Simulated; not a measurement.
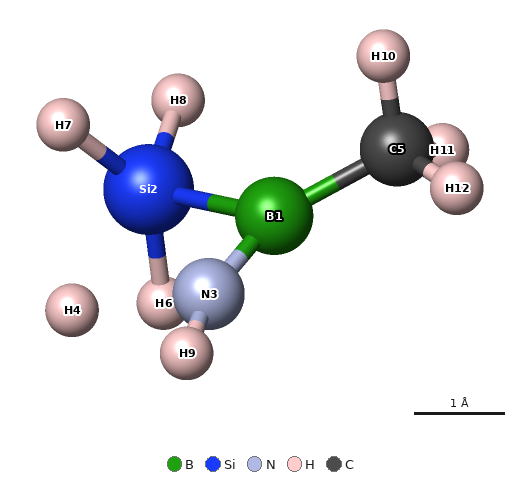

The starting structure (ball-and-stick view, seen at a tilt; atoms are numbered from 1 in the order of the input). Bond lengths as drawn: B–C 1.57 Å, B–N 1.30 Å, B–Si 2.03 Å, C–H 1.09 Å, H–N 0.99 Å and H–Si 1.46 to 1.50 Å.

Run report: CH8BNSi, geometry relaxation (part 1 of 2)

System: CH8BNSi.
Method: RKS PBE0-D4/def2-SVP.

The input holds or restrains some coordinates. Figures and captions count atoms from 1; the log counts them from 0 in places.

## Input file
```yaml
crystal:
  periodic: [false, false, false]
  atoms:
    - {symbol: B, position_ang: [-0.153600, -0.221300, -0.435600]}
    - {symbol: Si, position_ang: [0.794300, 0.694000, 1.106400]}
    - {symbol: N, position_ang: [0.862300, -0.054600, -1.225100]}
    - {symbol: H, position_ang: [2.148500, 0.788200, -0.325100]}
    - {symbol: C, position_ang: [-1.610600, -0.795400, -0.373000]}
    - {symbol: H, position_ang: [1.752200, -0.365900, 1.391100]}
    - {symbol: H, position_ang: [0.731600, 2.052900, 0.585800]}
    - {symbol: H, position_ang: [0.032300, 0.802300, 2.398900]}
    - {symbol: H, position_ang: [1.390700, -0.111200, -2.065100]}
    - {symbol: H, position_ang: [-2.331700, 0.018700, -0.324200]}
    - {symbol: H, position_ang: [-1.764200, -1.408900, 0.512000]}
    - {symbol: H, position_ang: [-1.851800, -1.398800, -1.246100]}
basis:
  gaussian: {orbitals: def2-SVP}
hamiltonian: {xc: pbe0, dispersion: d4}
relax: {f_tol: 0.04, max_steps: 150, escape_saddle: false, constraints: [{distance: [1, 3]}, {distance: [0, 1]}, {distance: [2, 3]}]}
```

Machine: 4 threads of Intel Xeon @ 2.50GHz, 180 GiB of memory available, shared host.

Launch command:
```bash
dft run in.yaml --threads 4 --pin off --events-out ev --progress --plain --max-ram 9574MiB
```

## The program's output
```
Functional definition: PBE0
  name "PBE0"
  cite "Adamo & Barone, J. Chem. Phys. 110, 6158 (1999) doi:10.1063/1.478522"
  cite "Perdew, Burke & Ernzerhof, Phys. Rev. Lett. 77, 3865 (1996) doi:10.1103/PhysRevLett.77.3865"
  parent pbe
  parameter a = 0.25
  parameter kappa = 0.804
  parameter beta = 0.06672455060314922
  exchange = (1 - a)*pbe_x(kappa = kappa, mu = beta*pi^2/3) + a*exact_x
  correlation = pbe_c(beta = beta)
1098 factors; integrals over basis functions are off by at most 5.1e-4 eV
mean field evaluation 1: about -11185.1171 eV, gradient 6.3e1 eV
mean field evaluation 2: about -11167.7458 eV, gradient 9.7e1 eV
mean field evaluation 4: about -11195.2723 eV, gradient 1.0e1 eV
mean field evaluation 8: about -11195.5688 eV, gradient 5.1e-1 eV
mean field evaluation 16: about -11195.5697 eV, gradient 4.5e-5 eV
mean field -11195.56968134 eV, -411.4295971595 hartree, gradient 4.5e-5 eV, S^2 0.000000; 0 other end points of the search recorded, 0 dependent functions left out
the calculation of the forces begins
reference -11195.56971077 eV, -411.4295982410 hartree; 20, 20 occupied and 80, 80 virtual orbitals, 1098 factors
relax step   1: F+E_penalty+E_count = -11195.76851790 eV  Δ(F+E_penalty+E_count) = +0.000e0 eV  max|allowed force component| = 1.756e0 eV/Å  Δτ_max = 0.0000 Å  (27 SCF iters, accepted)
  distance Si 1 - H 3 held at 1.972796 Å   reaction = -9.0413e-1 eV/Å
  distance B 0 - Si 1 held at 2.028313 Å   reaction = +4.7449e-1 eV/Å
  distance N 2 - H 3 held at 1.781747 Å   reaction = +2.5285e0 eV/Å
these checks for a lower state are left out or cut short: starts, cluster_reference, orbital_swaps, neighbouring_geometries, increment
1098 factors; integrals over basis functions are off by at most 5.7e-4 eV
mean field -11195.88323322 eV, -411.4411199787 hartree, gradient 9.3e-6 eV, S^2 0.000000; 0 other end points of the search recorded, 0 dependent functions left out
[... from here on the field's lines of each further geometry are left out, up to the last ...]
relax step   2: F+E_penalty+E_count = -11196.08071306 eV  Δ(F+E_penalty+E_count) = -3.122e-1 eV  max|allowed force component| = 7.057e-1 eV/Å  Δτ_max = 0.1949 Å  (31 SCF iters, accepted)
relax step   3: F+E_penalty+E_count = -11196.27997495 eV  Δ(F+E_penalty+E_count) = -1.993e-1 eV  max|allowed force component| = 5.612e-1 eV/Å  Δτ_max = 0.1930 Å  (31 SCF iters, accepted)
relax step   4: F+E_penalty+E_count = -11196.33937424 eV  Δ(F+E_penalty+E_count) = -5.940e-2 eV  max|allowed force component| = 3.667e-1 eV/Å  Δτ_max = 0.1119 Å  (30 SCF iters, accepted)
relax step   5: F+E_penalty+E_count = -11196.37434814 eV  Δ(F+E_penalty+E_count) = -3.497e-2 eV  max|allowed force component| = 2.448e-1 eV/Å  Δτ_max = 0.1271 Å  (29 SCF iters, accepted)
relax step   6: F+E_penalty+E_count = -11196.38533889 eV  Δ(F+E_penalty+E_count) = -1.099e-2 eV  max|allowed force component| = 1.642e-1 eV/Å  Δτ_max = 0.0334 Å  (31 SCF iters, accepted)
relax step   7: F+E_penalty+E_count = -11196.40442831 eV  Δ(F+E_penalty+E_count) = -1.909e-2 eV  max|allowed force component| = 2.592e-1 eV/Å  Δτ_max = 0.0834 Å  (30 SCF iters, accepted)
relax step   8: F+E_penalty+E_count = -11196.49681628 eV  Δ(F+E_penalty+E_count) = -9.239e-2 eV  max|allowed force component| = 6.408e-1 eV/Å  Δτ_max = 0.1945 Å  (31 SCF iters, accepted)
relax step   9: F+E_penalty+E_count = -11196.70958972 eV  Δ(F+E_penalty+E_count) = -2.128e-1 eV  max|allowed force component| = 8.767e-1 eV/Å  Δτ_max = 0.1930 Å  (31 SCF iters, accepted)
relax step  10: F+E_penalty+E_count = -11196.81630795 eV  Δ(F+E_penalty+E_count) = -1.067e-1 eV  max|allowed force component| = 1.422e0 eV/Å  Δτ_max = 0.1960 Å  (31 SCF iters, accepted)
relax step  11: F+E_penalty+E_count = -11196.99693150 eV  Δ(F+E_penalty+E_count) = -1.806e-1 eV  max|allowed force component| = 6.671e-1 eV/Å  Δτ_max = 0.1996 Å  (31 SCF iters, accepted)
relax step  12: F+E_penalty+E_count = -11197.05033724 eV  Δ(F+E_penalty+E_count) = -5.341e-2 eV  max|allowed force component| = 3.649e-1 eV/Å  Δτ_max = 0.1969 Å  (31 SCF iters, accepted)
relax step  13: F+E_penalty+E_count = -11197.07027772 eV  Δ(F+E_penalty+E_count) = -1.994e-2 eV  max|allowed force component| = 3.908e-1 eV/Å  Δτ_max = 0.1136 Å  (29 SCF iters, accepted)
relax step  14: F+E_penalty+E_count = -11197.06810817 eV  Δ(F+E_penalty+E_count) = +2.170e-3 eV  max|allowed force component| = 3.523e-1 eV/Å  Δτ_max = 0.1995 Å  (28 SCF iters, rejected (line search))
relax step  15: F+E_penalty+E_count = -11197.08870656 eV  Δ(F+E_penalty+E_count) = -1.843e-2 eV  max|allowed force component| = 1.364e-1 eV/Å  Δτ_max = 0.0965 Å  (29 SCF iters, accepted)
relax step  16: F+E_penalty+E_count = -11197.09336557 eV  Δ(F+E_penalty+E_count) = -4.659e-3 eV  max|allowed force component| = 8.759e-2 eV/Å  Δτ_max = 0.0955 Å  (30 SCF iters, accepted)
relax step  17: F+E_penalty+E_count = -11197.09590498 eV  Δ(F+E_penalty+E_count) = -2.539e-3 eV  max|allowed force component| = 4.042e-1 eV/Å  Δτ_max = 0.0880 Å  (30 SCF iters, accepted)
relax step  18: F+E_penalty+E_count = -11197.09914512 eV  Δ(F+E_penalty+E_count) = -3.240e-3 eV  max|allowed force component| = 1.027e-1 eV/Å  Δτ_max = 0.0443 Å  (31 SCF iters, accepted)
relax step  19: F+E_penalty+E_count = -11197.09908507 eV  Δ(F+E_penalty+E_count) = +6.005e-5 eV  max|allowed force component| = 1.470e-1 eV/Å  Δτ_max = 0.0421 Å  (31 SCF iters, rejected (line search))
the calculation of the forces begins
reference -11196.91003306 eV, -411.4788541768 hartree; 20, 20 occupied and 80, 80 virtual orbitals, 1100 factors
relax step  20: F+E_penalty+E_count = -11197.10036807 eV  Δ(F+E_penalty+E_count) = -1.223e-3 eV  max|allowed force component| = 2.189e-2 eV/Å  Δτ_max = 0.0205 Å  (30 SCF iters, accepted)
  distance Si 1 - H 3 held at 1.972796 Å   reaction = -8.3064e-2 eV/Å
  distance B 0 - Si 1 held at 2.028313 Å   reaction = -2.5666e-1 eV/Å
  distance N 2 - H 3 held at 1.781747 Å   reaction = +1.7185e0 eV/Å
1100 factors; integrals over basis functions are off by at most 6.5e-4 eV
mean field evaluation 160: about -11196.9097 eV, gradient 3.1e-1 eV
```

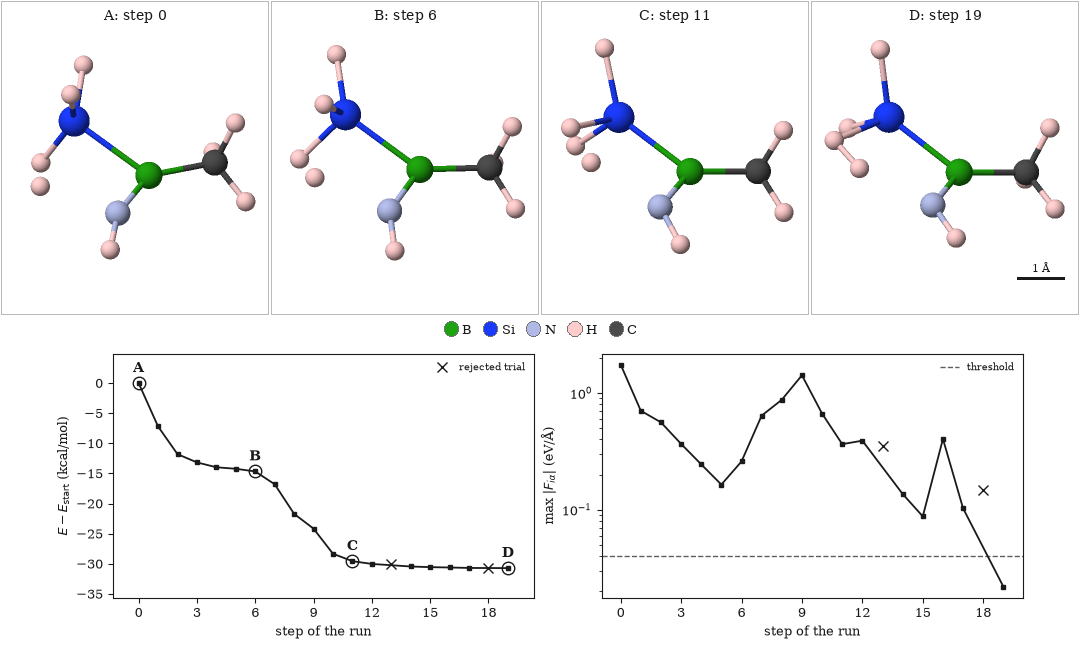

Frames of the restrained relaxation (ball-and-stick view, seen at a tilt) above the curves, on which the letters mark them (the first geometry is step 0 here and step 1 in the log).

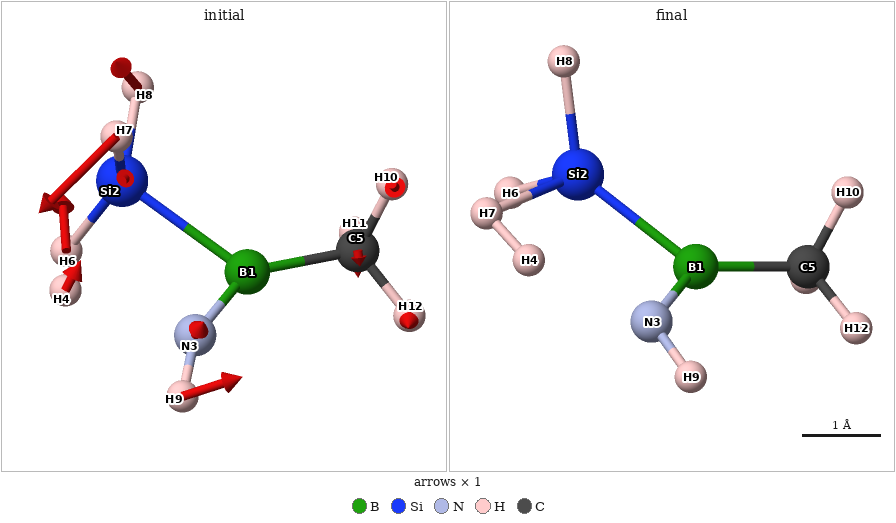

Before (left) and after (right) the restrained relaxation, at one scale (ball-and-stick view, seen at a tilt). The red arrows give the displacements, at true length. After 19 geometry steps the energy has fallen by 30.7 kcal/mol. The largest force component goes from 1.8 to 0.022 eV/Å. The line search rejected the trial steps at points 13, 18 (counted from 0) and went back. The atom that moves furthest after the best rigid fit is H7 (1.50 Å). By element the largest moves are H 1.50 Å, N 0.35 Å, Si 0.30 Å, C 0.21 Å, B 0.07 Å. Distances before and after: H4–H7 2.106 → 0.899 Å, Si2–H7 1.457 → 1.710 Å, B1–N3 1.297 → 1.363 Å, Si2–H6 1.457 → 1.505 Å. Among the angles that change: H6–Si2–H7 141.0° → 94.2°, B1–N3–H9 157.4° → 122.3°, B1–Si2–H6 97.3° → 125.6°. (Atoms are counted from 1 in the order of the input.)

```
mean field -11196.91000508 eV, -411.4788531484 hartree, gradient 8.0e-6 eV, S^2 0.000000; 1 other end points of the search recorded, 0 dependent functions left out
the calculation of the forces begins
reference -11196.91003306 eV, -411.4788541768 hartree; 20, 20 occupied and 80, 80 virtual orbitals, 1100 factors
Total energy: -11197.10039606 eV, -411.4858498879 hartree
Atom 0 at    -0.191368    -0.155703    -0.410521 Å, force    -0.127507    -0.091157    -0.205484 eV/Å
Atom 1 at     0.659248     0.511932     1.305512 Å, force     0.063155     0.060603     0.278395 eV/Å
Atom 2 at     0.688041     0.283091    -1.354895 Å, force     1.086967     0.776788     1.111710 eV/Å
Atom 3 at     1.792291     1.080330    -0.206129 Å, force    -1.004358    -0.733133    -1.162272 eV/Å
Atom 4 at    -1.545898    -0.973662    -0.489927 Å, force    -0.003990     0.003401     0.002413 eV/Å
Atom 5 at     1.481581    -0.316017     2.255846 Å, force    -0.007427     0.002467    -0.006707 eV/Å
Atom 6 at     2.013050     1.311650     0.634145 Å, force    -0.006536    -0.007567    -0.005782 eV/Å
Atom 7 at     0.235195     1.693622     2.136556 Å, force    -0.000301    -0.006063    -0.013524 eV/Å
Atom 8 at     0.557243     0.098007    -2.348176 Å, force    -0.011340    -0.006106     0.003623 eV/Å
Atom 9 at    -2.401393    -0.361544    -0.154028 Å, force     0.012320    -0.013974    -0.001441 eV/Å
Atom 10 at    -1.532814    -1.870520     0.152905 Å, force     0.002771     0.010116    -0.012964 eV/Å
Atom 11 at    -1.755177    -1.301187    -1.521289 Å, force    -0.003752     0.004624     0.012033 eV/Å
Dipole moment:     0.104431     0.096405     0.299397 e Å
```

## Trajectory as extended XYZ (Å, eV, eV/Å), 20 frames, from step=1 to step=20
```
12
Properties=species:S:1:pos:R:3:forces:R:3 step=1 energy=-11195.76852
B    -0.1536   -0.2213   -0.4356   -1.5338  -0.1561   1.3823
Si    0.7943    0.6940    1.1064   -1.5386  -0.4555   0.5637
N     0.8623   -0.0546   -1.2251    2.9605   1.3520   0.3261
H     2.1485    0.7882   -0.3251   -1.3463  -0.9395  -1.1133
C    -1.6106   -0.7954   -0.3730    0.2834  -0.2013  -0.5443
H     1.7522   -0.3659    1.3911    0.7816  -0.2631  -0.1450
H     0.7316    2.0529    0.5858    0.4296   0.5866  -0.4267
H     0.0323    0.8023    2.3989    0.1861   0.2384   0.4794
H     1.3907   -0.1112   -2.0651    0.1534  -0.1415  -0.6182
H    -2.3317    0.0187   -0.3242   -0.2366   0.4016   0.0715
H    -1.7642   -1.4089    0.5120    0.0136  -0.1757   0.4031
H    -1.8518   -1.3988   -1.2461   -0.1530  -0.2460  -0.3785
12
Properties=species:S:1:pos:R:3:forces:R:3 step=2 energy=-11196.08071
B    -0.1826   -0.2299   -0.4210   -0.6681  -0.0530   0.6515
Si    0.7305    0.6815    1.1442   -0.9763  -0.1138   0.8559
N     0.8606   -0.0527   -1.2142    2.5358   1.3222   0.7746
H     2.1085    0.7918   -0.2633   -1.6327  -1.1697  -1.4465
C    -1.6359   -0.8249   -0.4176    0.1372  -0.1276  -0.3698
H     1.8073   -0.3300    1.3355    0.3227   0.1836  -0.0554
H     0.8081    2.0432    0.5447    0.3679   0.0782  -0.0207
H     0.1324    0.8935    2.5391    0.2626   0.0637  -0.1464
H     1.3888   -0.1141   -2.0656   -0.1834  -0.1662  -0.2546
H    -2.3535    0.0046   -0.3538   -0.0890   0.0999   0.0174
H    -1.7888   -1.4400    0.4778   -0.0282  -0.0701   0.0897
H    -1.8754   -1.4231   -1.3058   -0.0485  -0.0472  -0.0958
12
Properties=species:S:1:pos:R:3:forces:R:3 step=3 energy=-11196.27997
B    -0.2093   -0.2373   -0.4004   -0.1525  -0.1041  -0.1044
Si    0.6414    0.6669    1.2035    0.2363   0.4232   0.9485
N     0.8398   -0.0734   -1.2369    2.3254   1.5464   1.6654
H     2.0180    0.7766   -0.2053   -1.7802  -1.4232  -1.9812
C    -1.6565   -0.8575   -0.4770    0.0410   0.0229  -0.0782
H     1.9240   -0.1766    1.3441   -0.3559   0.3744  -0.1108
H     0.9916    2.0428    0.6010    0.0075  -0.5061   0.1755
H     0.2179    0.9766    2.6649    0.0844  -0.1483  -0.5612
H     1.3161   -0.1723   -2.1268   -0.4292  -0.1400   0.1404
H    -2.3772   -0.0201   -0.3945    0.0237  -0.1490  -0.0460
H    -1.8219   -1.4882    0.4156   -0.0535   0.0066  -0.1626
H    -1.8840   -1.4376   -1.3883    0.0531   0.0973   0.1145
12
Properties=species:S:1:pos:R:3:forces:R:3 step=4 energy=-11196.33937
B    -0.2246   -0.2305   -0.3501   -0.0804  -0.1240  -0.2895
Si    0.6467    0.6824    1.2379    0.1837   0.2805   0.5964
N     0.8175   -0.0764   -1.2009    2.3814   1.5908   1.7156
H     2.0073    0.7791   -0.1874   -1.8889  -1.4891  -2.0214
C    -1.6632   -0.8630   -0.4891   -0.0066  -0.0062   0.0256
H     1.9684   -0.0817    1.3049   -0.2422   0.0451   0.0969
H     1.0927    1.9956    0.5935   -0.1625  -0.1409   0.1526
H     0.2185    0.9932    2.6763    0.0986  -0.0576  -0.2957
H     1.2490   -0.2042   -2.1080   -0.3668  -0.1318   0.0780
H    -2.4069   -0.0479   -0.4049    0.0239  -0.0955  -0.0316
H    -1.8616   -1.5414    0.3615   -0.0060   0.0422  -0.1419
H    -1.8438   -1.4052   -1.4336    0.0656   0.0865   0.1151
12
Properties=species:S:1:pos:R:3:forces:R:3 step=5 energy=-11196.37435
B    -0.2134   -0.2130   -0.3176   -0.3559  -0.2084  -0.1866
Si    0.6713    0.7020    1.2617   -0.1577   0.0320   0.3757
N     0.8019   -0.0917   -1.2052    2.5041   1.7348   1.8541
H     1.9902    0.7793   -0.2033   -1.8013  -1.5388  -2.2062
C    -1.6454   -0.8524   -0.4918   -0.0617  -0.1343  -0.0289
H     1.9656   -0.0736    1.3547   -0.0155  -0.0370   0.0242
H     1.0912    2.0090    0.6257   -0.0082   0.0211  -0.0233
H     0.2485    1.0170    2.6777   -0.0019   0.0043  -0.0077
H     1.1490   -0.2754   -2.1407   -0.2005  -0.0110   0.1951
H    -2.4151   -0.0646   -0.4088    0.0292  -0.0170  -0.0048
H    -1.8673   -1.5792    0.3126    0.0612   0.0941  -0.1068
H    -1.7766   -1.3573   -1.4651    0.0082   0.0602   0.1153
```

The PBE0-D4/def2-SVP run behind this (12 atoms in its input) needed 65 s on 4 threads of Intel Xeon at 2.5 GHz. The machine was shared, so the time is rough. The program was a development build.
